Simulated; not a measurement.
# The (110) face of CsCl-type BaZn (8-atom slab): surface electronic structure, part 2 of 4

Wanted: the bands by layer, the work function or ionisation potential, and valence spectra of the (110) face of CsCl-type BaZn (8-atom slab).

DFT, PBEsol, plane-wave PAW, default files, scalar-relativistic (the session's first sound run).

So far, work function, upper face (eV): step 2 (relaxing the atoms) 2.64.

### 3. Layer-resolved bands, DOS and potential

The main run: bands along the zone's path, each state's share in the top and middle regions, the DOS and the planar potential.

input.yaml

```yaml
crystal:
  lattice:
    - [4.07851334, 0.0, 0.0]
    - [0.0, 5.7678888797, 0.0]
    - [0.0, 0.0, 22.6518333196]
  atoms:
    - { symbol: Ba, position: [1.0, 0.0, 0.6845816797] }
    - { symbol: Zn, position: [0.5, 0.5, 0.676183694] }
    - { symbol: Ba, position: [1.0, 0.5, 0.56365808] }
    - { symbol: Zn, position: [0.5, 0.0, 0.56365808] }
    - { symbol: Ba, position: [1.0, 0.0, 0.43634192] }
    - { symbol: Zn, position: [0.5, 0.5, 0.43634192] }
    - { symbol: Ba, position: [1.0, 0.5, 0.3154183203] }
    - { symbol: Zn, position: [0.5, 0.0, 0.323816306] }
kpoints:
  mp_grid: { grid: [10, 8, 1] }
scf:
  occupations: { method: fermi_dirac, width: 0.05 }
  n_extra_bands: 16
hamiltonian:
  xc: pbesol
  pseudopotentials: { kind: paw }
output:
  forces: true
  write_potential: true
  volumetric_format: []
  efg: { contact_densities: true }
  dos:
    projected: true
    de: 0.05
    e_range: [-30, 12]
    method: { smearing: { sigma: 0.15, scheme: gaussian } }
  eigenstates:
    kpoints:
      - [0.5, 0.0, 0.0]
      - [0.46428571, 0.0, 0.0]
      - [0.42857143, 0.0, 0.0]
      - [0.39285714, 0.0, 0.0]
      - [0.35714286, 0.0, 0.0]
      - [0.32142857, 0.0, 0.0]
      # [... 40 more points ...]
      - [0.5, 0.1, 0.0]
      - [0.5, 0.05, 0.0]
    e_range: [-8.0, 4.0]
    unfold:
      supercell_matrix: [[1, 0, 0], [0, 1, 0], [0, 0, 1]]
      layers:
        axis: 3
        edges: [0.138833, 0.380079, 0.439538, 0.560462, 0.624119, 0.861167]
```

Command:

```
$ dft run input.yaml --threads 4 --pin off --max-ram 12288MiB --backend cpu --events-out ev --progress --plain --runs-dir out
```

Numbers of over 12 decimals in the logs are rounded to 6 here.

The log of the run:

```text
[...]
Ba: output.efg is read without spin–orbit coupling, which moves field gradients at and beside such atoms by some per cent and up to a factor of two; PAW files take it under magnetization.noncollinear and magnetization.spin_orbit
[...]
Crystal: 8 atoms, lattice volume = 532.871 Å³
Basis set: ecut = 420 eV, 10413 PW (Γ), exchange–correlation on 60×80×320 points (8 copies of the dense FFT grid, shifted against one another)
Bands: 60, of which v1, the nominal top of the filled ones, is band 44 counted from 1 (43 counted from 0)
Symmetry: 8 space group operations
[...]
k-points: 30 of 80
[...]
SCF iter   1: F=—  HF=-36573.655831 eV  |F-HF|=—  |Δ(HF+E_count)|=         —  Δρ=2.03e-3  dr2=6.60e-2  ethr=1.77e-3  ⟨swp⟩=12.1  Hψ=12129  notcnv=0  defer=30
[...]
SCF iter   8: F=-36573.651704 eV  HF=-36573.651704 eV  |F-HF|=6.80e-9  |Δ(HF+E_count)|=   6.78e-8  Δρ=2.05e-6  dr2=2.82e-8  ethr=1.14e-10  ⟨swp⟩=19.0  Hψ=14251  notcnv=0
SCF 1 converged in 8 iterations: F = -36573.651704 eV  dr2 = 2.82e-8
[...]
NSCF: frozen V_eff on 48 k-points
[...]
SCF converged after 8 iterations
Free energy (F): -36573.651704 eV
[...]
Internal energy: -36573.595625 eV  (E = F + TS)
E sigma→0 (E₀):  -36573.623664 eV
Entropy (-TS):   -0.056079 eV (-7.010 meV/atom)
Fermi energy:    2.703954 eV
[...]
--- Forces (eV/Å), atoms counted from 1 ---
  atom   1  Ba     0.00000000     0.00000000     0.01911961
  atom   2  Zn     0.00000000     0.00000000     0.02304378
  atom   3  Ba     0.00000000     0.00000000    -0.22402779
  atom   4  Zn     0.00000000     0.00000000     0.08268075
  atom   5  Ba     0.00000000     0.00000000     0.22402779
  atom   6  Zn     0.00000000     0.00000000    -0.08268075
  atom   7  Ba     0.00000000     0.00000000    -0.01911961
  atom   8  Zn     0.00000000     0.00000000    -0.02304378
  max |Σ_I F_I| component: 6.94e-18 eV/Å
--- PAW observables at the nuclei: V_zz in 10²¹ V/m², potentials from the cell's mean, atoms counted from 1 ---
  atom   1  Ba V_zz =    +5.463398   η = 0.8650   by run symmetry: allowed
            electrostatic potential = -9615.210212 V   contact ρ = 2062672.050274 e/Å³
  atom   2  Zn V_zz =    +2.932533   η = 0.9869   by run symmetry: allowed
            electrostatic potential = -3936.807158 V   contact ρ = 166304.130924 e/Å³
  atom   3  Ba V_zz =    +1.444496   η = 0.4962   by run symmetry: allowed
            electrostatic potential = -9615.857920 V   contact ρ = 2062670.933860 e/Å³
  atom   4  Zn V_zz =    +0.487983   η = 0.4290   by run symmetry: allowed
            electrostatic potential = -3936.943145 V   contact ρ = 166299.765519 e/Å³
  atom   5  Ba V_zz =    +1.444496   η = 0.4962   by run symmetry: allowed
            electrostatic potential = -9615.857920 V   contact ρ = 2062670.933860 e/Å³
  atom   6  Zn V_zz =    +0.487983   η = 0.4290   by run symmetry: allowed
            electrostatic potential = -3936.943145 V   contact ρ = 166299.765519 e/Å³
  atom   7  Ba V_zz =    +5.463398   η = 0.8650   by run symmetry: allowed
            electrostatic potential = -9615.210212 V   contact ρ = 2062672.050274 e/Å³
  atom   8  Zn V_zz =    +2.932533   η = 0.9869   by run symmetry: allowed
            electrostatic potential = -3936.807158 V   contact ρ = 166304.130924 e/Å³
--- Band table (eV; the first three rows and the last of 30) ---
  k-point 0: bands = [... 40 lower, 2.2921, 2.4898, 2.9783, 3.0157, 3.0906, 3.1740, 3.4842, 3.5430, ... 12 higher]
  k-point 1: bands = [... 40 lower, 2.0113, 2.2624, 2.7237, 2.9773, 3.2988, 3.3374, 3.4189, 3.5545, ... 12 higher]
  k-point 2: bands = [... 40 lower, 1.4939, 1.8682, 2.2382, 2.8725, 3.3010, 3.5287, 3.6393, 3.6430, ... 12 higher]
  k-point 29: bands = [... 40 lower, 2.3701, 2.3701, 2.7809, 2.7809, 3.1395, 3.1395, 3.7850, 3.7850, ... 12 higher]
```

Elapsed: 21 s, on 4 threads of Intel Xeon 6975P-C (Granite Rapids), shared host; peak memory 1.9 GiB.

In the SCF lines HF is the Harris–Foulkes energy and dr2 the Hartree energy of the density residual, in eV; the loop may stop once dr2 is under the threshold and the program's other checks hold. Hψ counts applications of the Hamiltonian.

This step gave:

```yaml
free_energy: -36573.6517 eV
energy_at_zero_smearing: -36573.6237 eV
smearing_term_ts: 0.05608 eV
fermi_energy: 2.704 eV
zero_of_energy: Fermi level
share_of_occupied_states_in_no_projected_shell: 0.0546 of the occupied states in the window
dos_at_the_fermi_level: 6.852 states/eV/cell
work_function_upper_face: 2.64 eV
work_function_lower_face: 2.64 eV
```

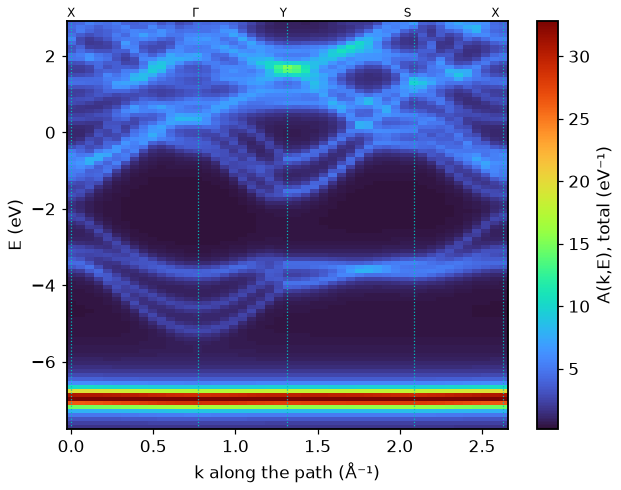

A(k,E), total over k along the path and E. Zero: Fermi level.

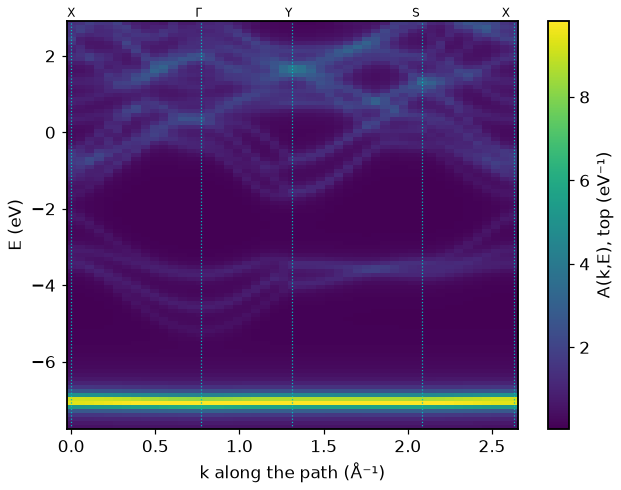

A(k,E), top over k along the path and E. Zero: Fermi level.

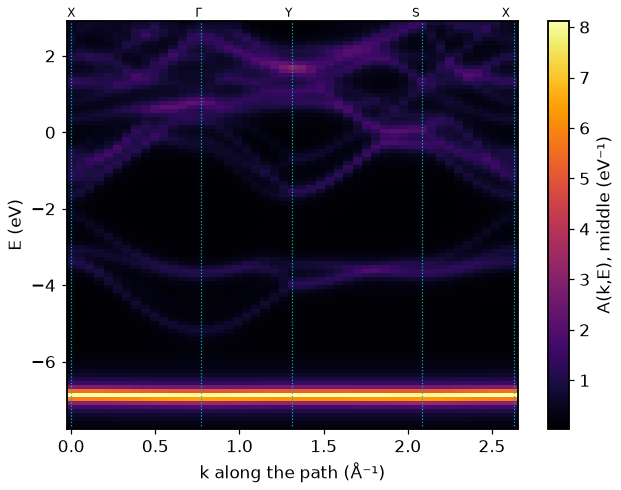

A(k,E), middle over k along the path and E. Zero: Fermi level.

Peaks of A(k,E) at the labelled points: for each region the eleven nearest the zero at most, each over 6 % of that point's highest, and the highest may be left out; weight and spread sum the levels within three half widths or 0.3 eV, so near peaks share levels. Peaks of the spectral function, the first 40 of 110 rows:

| point | weight on | E (eV) | A (1/eV) | weight near the peak | rms spread of levels (eV) |
| --- | --- | --- | --- | --- | --- |
| X | total | -3.08 | 3.05 | 3 | 0.175 |
| X | total | -2.2 | 2.629 | 1 | 0 |
| X | total | -1.62 | 3.002 | 2 | 0.212 |
| X | total | -0.82 | 6.006 | 6 | 0.245 |
| X | total | -0.56 | 5.748 | 4 | 0.142 |
| X | total | 0.36 | 2.777 | 1 | 0 |
| X | total | 0.84 | 2.973 | 1 | 0 |
| X | total | 1.34 | 4.663 | 2 | 0.038 |
| X | total | 1.98 | 5.081 | 3 | 0.21 |
| X | total | 2.44 | 5.418 | 4 | 0.266 |
| X | total | 2.74 | 4.217 | 4 | 0.216 |
| X | top | -3.06 | 0.795 | 0.691 | 0.189 |
| X | top | -2.2 | 0.685 | 0.266 | 0 |
| X | top | -0.78 | 1.708 | 1.651 | 0.235 |
| X | top | -0.56 | 1.737 | 1.181 | 0.136 |
| X | top | 0.36 | 0.828 | 0.301 | 0 |
| X | top | 0.84 | 0.952 | 0.351 | 0 |
| X | top | 1.34 | 0.906 | 0.35 | 0.038 |
| X | top | 1.98 | 1.347 | 0.9 | 0.223 |
| X | top | 2.44 | 1.861 | 1.309 | 0.237 |
| X | top | 2.74 | 1.564 | 1.452 | 0.211 |
| X | middle | -3.08 | 0.825 | 0.758 | 0.169 |
| X | middle | -2.2 | 0.529 | 0.189 | 0 |
| X | middle | -1.62 | 0.873 | 0.608 | 0.212 |
| X | middle | -1.12 | 1.161 | 0.78 | 0.155 |
| X | middle | -0.56 | 1.025 | 0.642 | 0.15 |
| X | middle | 0.36 | 0.737 | 0.283 | 0 |
| X | middle | 0.84 | 0.649 | 0.202 | 0 |
| X | middle | 1.32 | 1.346 | 0.608 | 0.038 |
| X | middle | 1.98 | 1.043 | 0.538 | 0.18 |
| X | middle | 2.44 | 0.732 | 0.657 | 0.274 |
| Γ | total | -5.18 | 2.602 | 1 | 0 |
| Γ | total | -4.56 | 2.551 | 1 | 0 |
| Γ | total | -3.68 | 4 | 2 | 0.052 |
| Γ | total | -0.24 | 3.72 | 2 | 0.099 |
| Γ | total | 0.36 | 7.845 | 5 | 0.181 |
| Γ | total | 0.8 | 5.681 | 5 | 0.287 |
| Γ | total | 1.18 | 3.766 | 4 | 0.299 |
| Γ | total | 1.52 | 3.715 | 3 | 0.315 |
| Γ | total | 1.98 | 7.582 | 4 | 0.152 |

The DOS has structure finer than the step of the table below, so its rows give means over 2 eV, whole bins alone (the curve runs from -30.0 to 2.62 eV). Peaks (eV: height): total -28.7: 13.9, -14.0: 29.9, -7.0: 109; Zn 3d -7.0: 109; Zn 4s -3.5: 8.94; Ba 5d* = Zn 4p* 0.7: 4.44, 1.3: 4.72, 1.9: 6.09; Ba 6s -4.2: 0.907, -0.5: 3.32.

* holds the states left over by the projection beside any projected weight of its own, shared among the starred shells. The DOS by E, zero at the Fermi level; means over each step; 7 of 8 lines; values in states/eV/cell:

| E (eV) | total | Zn 3d | Zn 4s | Ba 5d* = Zn 4p* | Ba 6s | Ba 5p | Ba 6p |
| --- | --- | --- | --- | --- | --- | --- | --- |
| -28 | 4.00 | 0.00104 | 0.0161 | 0 | 0.0574 | 6.7e-4 | 0 |
| -26 | 0 | 0 | 0 | 0 | 0 | 0 | 0 |
| -24 | 0 | 0 | 0 | 0 | 0 | 0 | 0 |
| -22 | 0 | 0 | 0 | 0 | 0 | 0 | 0 |
| -20 | 0 | 0 | 0 | 0 | 0 | 0 | 0 |
| -18 | 0 | 0 | 0 | 0 | 0 | 0 | 0 |
| -16 | 0 | 0 | 0 | 0 | 0 | 0 | 0 |
| -14 | 11.6 | 0.0186 | 0.0828 | 0 | 0.0714 | 11.4 | 0 |
| -12 | 0.433 | 9.5e-4 | 3.7e-4 | 0 | 0.00155 | 0.430 | 0 |
| -10 | 0 | 0 | 0 | 0 | 0 | 0 | 0 |
| -8 | 7.82 | 7.80 | 0.00321 | 0.00351 | 0.00480 | 0 | 0.00768 |
| -6 | 12.2 | 12.1 | 0.0336 | 0.00521 | 0.0451 | 0 | 0.0133 |
| -4 | 3.73 | 0.0113 | 2.86 | 0.0783 | 0.587 | 0 | 0.117 |
| -2 | 0.752 | 9.6e-4 | 0.214 | 0.0911 | 0.351 | 0 | 0.00418 |
| 0 | 7.38 | 0.00976 | 0.300 | 2.72 | 1.60 | 0 | 0.0272 |

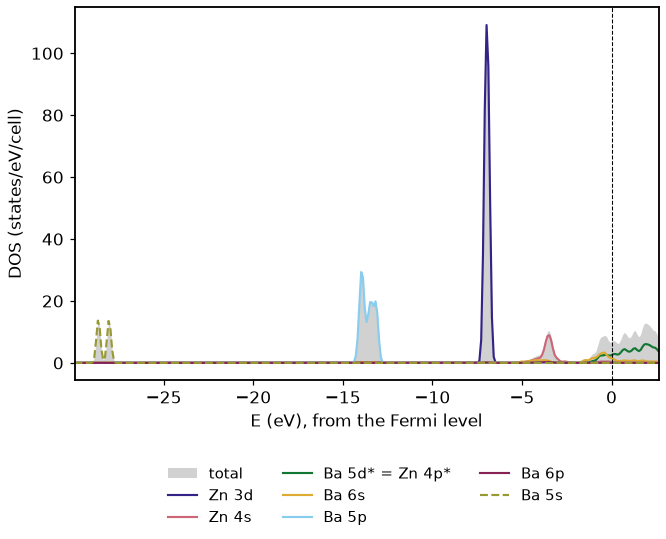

DOS, plotted against E.

Simulated valence spectra by photon energy, shown to 13 eV, since a deeper line would dwarf them at some energies; the 100 % can be that line's tail at the edge; this run's widths, added to any smearing of the DOS itself: Gaussian 0.1 eV, Lorentzian 0.2 eV plus 0.03 an eV of depth. Table of intensity by binding energy, zero at the Fermi level; values in % of the maximum within 13 eV:

| binding energy (eV) | 21.2 eV | 40.8 eV | 1486.7 eV | 5414.7 eV | 5950 eV |
| --- | --- | --- | --- | --- | --- |
| -1 | 0.745 | 0.172 | 0.205 | 0.470 | 0.465 |
| 0 | 19.0 | 1.90 | 1.95 | 4.99 | 4.90 |
| 1 | 12.6 | 1.44 | 1.75 | 5.51 | 5.52 |
| 2 | 1.10 | 0.378 | 0.554 | 1.52 | 1.52 |
| 3 | 2.25 | 0.921 | 2.28 | 8.87 | 8.98 |
| 4 | 2.01 | 1.29 | 3.09 | 11.9 | 12.0 |
| 5 | 1.71 | 1.61 | 2.01 | 3.41 | 3.36 |
| 6 | 6.24 | 6.14 | 6.38 | 3.72 | 3.30 |
| 7 | 96.7 | 97.6 | 96.5 | 44.4 | 37.9 |
| 8 | 5.26 | 5.46 | 5.45 | 3.49 | 3.14 |
| 9 | 1.36 | 1.55 | 1.68 | 2.20 | 2.12 |
| 10 | 0.618 | 0.929 | 1.16 | 2.81 | 2.78 |
| 11 | 0.354 | 0.965 | 1.42 | 5.00 | 4.99 |
| 12 | - | 1.94 | 3.24 | 13.6 | 13.6 |

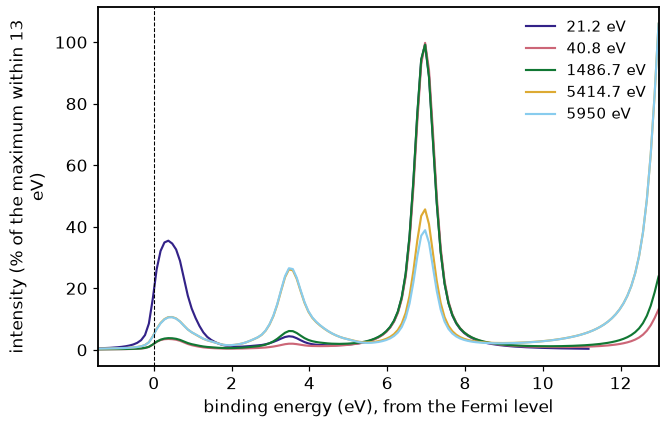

Intensity against binding energy.

Maxima picked by a test of local sharpness, so broad peaks and shoulders can be missing; peaks within 0.45 eV of a curve's cut are left out. Valence peaks, by row:

| photon energy (eV) | binding energy (eV) | height (% of the maximum within 13 eV) | main shell | its share (%) |
| --- | --- | --- | --- | --- |
| 21.2 | 6.95 | 100 | Zn 3d | 99.58 |
| 21.2 | 3.5 | 4.415 | Ba 5d* | 62.5 |
| 21.2 | 0.35 | 35.55 | Ba 5d* | 92.86 |
| 40.8 | 13.85 | 26.15 | Ba 5p | 99.28 |
| 40.8 | 6.95 | 100 | Zn 3d | 99.86 |
| 1487 | 28.35 | 11.93 | Ba 5s | 99.35 |
| 1487 | 13.8 | 40.93 | Ba 5p | 99.25 |
| 1487 | 6.95 | 100 | Zn 3d | 99.74 |
| 1487 | 3.5 | 6.169 | Zn 4s | 84.15 |
| 5415 | 28.35 | 73.19 | Ba 5s | 99.56 |
| 5415 | 13.8 | 181.8 | Ba 5p | 99.54 |
| 5415 | 6.95 | 46.02 | Zn 3d | 97.57 |
| 5415 | 3.5 | 26.4 | Zn 4s | 92.43 |
| 5415 | 0.45 | 10.71 | Ba 6s | 44.48 |
| 5950 | 28.35 | 76.4 | Ba 5s | 99.58 |
| 5950 | 13.8 | 181.8 | Ba 5p | 99.54 |
| 5950 | 6.95 | 39.2 | Zn 3d | 97.13 |
| 5950 | 3.5 | 26.81 | Zn 4s | 92.61 |
| 5950 | 0.45 | 10.63 | Ba 6s | 46.79 |

The planar mean, electrostatic potential oscillates, so the rows of the table below give means over windows of 1 Å about each position, cut where the curve ends. Its maxima inside the range that stand out by 2 % of the span (Å: eV): 8.5: 0.252, 11.3: 0.962, 14.2: 0.252. Its minima: 7.2: -9.62, 9.9: -9.45, 12.7: -9.45, 15.4: -9.62.

From the Fermi level. The planar mean, electrostatic potential by z; means over each step:

| z (Å) | planar mean, electrostatic potential (eV) |
| --- | --- |
| 0 | 2.64 |
| 1 | 2.64 |
| 2 | 2.64 |
| 3 | 2.63 |
| 4 | 2.57 |
| 5 | 2.23 |
| 6 | -0.263 |
| 7 | -7.99 |
| 8 | -3.60 |
| 9 | -2.56 |
| 10 | -8.17 |
| 11 | -0.698 |
| 12 | -3.38 |
| 13 | -7.73 |
| 14 | -0.772 |
| 15 | -6.68 |
| 16 | -5.53 |
| 17 | 1.21 |
| 18 | 2.42 |
| 19 | 2.60 |
| 20 | 2.63 |
| 21 | 2.64 |
| 22 | 2.64 |

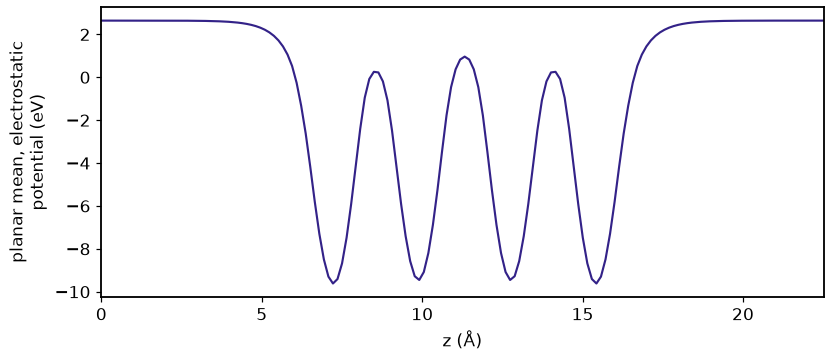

Planar mean, electrostatic potential, plotted against z.

The intensity, Zn L-alpha has structure finer than the step of the table below, so its rows give means over 2.5 eV, whole bins alone (the curve runs from -30.0 to 1.43 eV). Peaks (eV: height): -6.97: 99.7.

Shapes are the site's partial DOS without matrix elements, which overweights lines from ligand s bands. Intensity, Zn L-alpha against emission energy less the core level's binding energy, zero at the Fermi level; means over each step:

| emission energy less the core level's binding energy (eV) | intensity, Zn L-alpha (% of the unpolarised maximum) |
| --- | --- |
| -27.5 | 0.0523 |
| -25.0 | 0.0658 |
| -22.5 | 0.0887 |
| -20.0 | 0.126 |
| -17.5 | 0.195 |
| -15.0 | 0.355 |
| -12.5 | 0.757 |
| -10.0 | 2.72 |
| -7.5 | 46.0 |
| -5.0 | 8.69 |
| -2.5 | 1.17 |
| 0.0 | 0.467 |

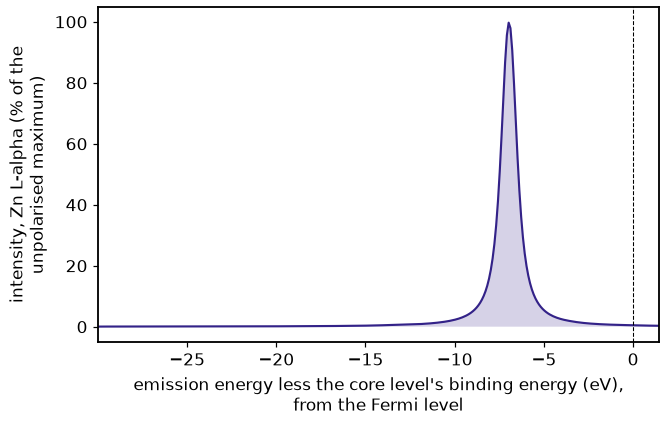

Intensity, Zn L-alpha against emission energy less the core level's binding energy.

Sums over each group's atoms; left-over states aren't shared out by site. Site centres, by row:

| group | element | shell | occupied states | centre of occupied part (eV) | centre up to the window's top (eV) |
| --- | --- | --- | --- | --- | --- |
| layer 1 | Ba | 5s | 1.969 | -28.64 | -28.64 |
| layer 1 | Ba | 6s | 1.102 | -2.425 | -1.206 |
| layer 1 | Ba | 5p | 5.928 | -13.87 | -13.87 |
| layer 1 | Ba | 6p | 0.06012 | -3.66 | -3.14 |
| layer 1 | Zn | 4s | 1.722 | -3.754 | -3.452 |
| layer 1 | Zn | 3d | 9.991 | -7.039 | -7.035 |
| layer 2 | Ba | 5s | 1.956 | -28.05 | -28.05 |
| layer 2 | Ba | 6s | 1.217 | -3.017 | -2.112 |
| layer 2 | Ba | 5p | 5.883 | -13.35 | -13.35 |
| layer 2 | Ba | 6p | 0.1018 | -3.779 | -3.382 |
| layer 2 | Zn | 4s | 1.672 | -3.782 | -3.421 |
| layer 2 | Zn | 3d | 9.99 | -6.881 | -6.877 |
| layer 3 | Ba | 5s | 1.956 | -28.05 | -28.05 |
| layer 3 | Ba | 6s | 1.217 | -3.017 | -2.112 |
| layer 3 | Ba | 5p | 5.883 | -13.35 | -13.35 |
| layer 3 | Ba | 6p | 0.1018 | -3.779 | -3.382 |
| layer 3 | Zn | 4s | 1.672 | -3.782 | -3.421 |
| layer 3 | Zn | 3d | 9.99 | -6.881 | -6.877 |
| other layers | Ba | 5s | 1.969 | -28.64 | -28.64 |
| other layers | Ba | 6s | 1.102 | -2.425 | -1.206 |
| other layers | Ba | 5p | 5.928 | -13.87 | -13.87 |
| other layers | Ba | 6p | 0.06012 | -3.66 | -3.14 |
| other layers | Zn | 4s | 1.722 | -3.754 | -3.452 |
| other layers | Zn | 3d | 9.991 | -7.039 | -7.035 |

Window up to 2.6 eV. Shell moments, by row:

| element | shell | occupied states an atom | centre of occupied part (eV) | rms width of occupied part (eV) | centre up to the window's top (eV) | rms width up to the window's top (eV) |
| --- | --- | --- | --- | --- | --- | --- |
| Ba | 5s | 1.962 | -28.35 | 0.3173 | -28.35 | 0.3173 |
| Ba | 6s | 1.16 | -2.736 | 4.848 | -1.643 | 4.493 |
| Ba | 5p | 5.905 | -13.61 | 0.3739 | -13.61 | 0.3739 |
| Ba | 6p | 0.08095 | -3.735 | 1.673 | -3.29 | 2.136 |
| Zn | 4s | 1.697 | -3.768 | 2.495 | -3.437 | 2.712 |
| Zn | 3d | 9.991 | -6.96 | 0.3216 | -6.956 | 0.3678 |
| Ba | 5d* | 0.6012 | -0.7474 | 0.9874 | 1.108 | 1.155 |
| Zn | 4p* | 0.6012 | -0.7474 | 0.9874 | 1.108 | 1.155 |

The broadened DOS, unweighted empty DOS by E, zero at the Fermi level; read off at these points:

| E (eV) | broadened DOS, unweighted empty DOS (states/eV/cell) |
| --- | --- |
| -0.93 | 5.7e-5 |
| -0.72 | 0.00258 |
| -0.42 | 0.169 |
| -0.23 | 1.04 |
| -0.03 | 3.17 |
| 0.28 | 6.35 |
| 0.47 | 7.56 |
| 0.68 | 8.49 |
| 0.88 | 8.85 |
| 1.18 | 9.25 |
| 1.38 | 9.57 |
| 1.57 | 10.1 |
| 1.88 | 11.7 |
| 2.08 | 11.8 |

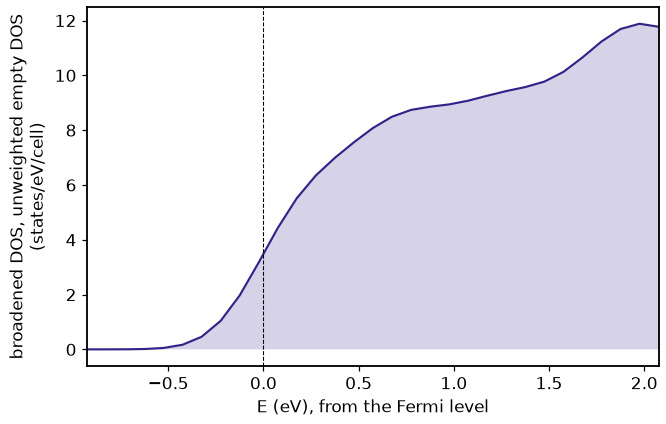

Broadened DOS, unweighted empty DOS against E.

Recipe: projected DOS times atomic cross section and asymmetry factor (unpolarised light, 90° from the beam), occupied states only, Fermi edge at 20 K, a Lorentzian width of 0.2 eV growing by 0.03 eV per eV of binding energy, and a resolution of 0.1 eV. Each atom is damped by exp[−depth/(λ cos θ)], θ = 0° from the normal, λ from the universal curve. Curves are cut 10 eV under the photon energy, above any shell that the free atom's threshold puts out of reach, or at the lower edge of the window: 11.2 eV at 21.2 eV, 30 eV at 40.8 eV, 30 eV at 1486.7 eV, 30 eV at 5414.7 eV and 30 eV at 5950 eV. A star in tables and legends marks shells that hold the states left over by the projection (5.5 % of the filled ones), a stand-in for orbitals that the files don't project on. Matrix elements of the solid and inelastic losses aren't modelled, nor non-dipole terms, which matter above 3 keV.

[end of part 2 of 4]

[Logs are printed without paths, hosts, clocks, repeated set-up lines and the standing remarks that a program may print on its own settings, such as how far it seeks lower states.]

[Hosts, paths, dates, database ids (printed as entryN), source tags and the programs' standing remarks are cut or masked in the printed files.]

[Maps of the electrostatic potential energy from the program leave out the sawtooth potential of an applied field or a dipole correction, so their vacuum need not be flat; work functions include it.]
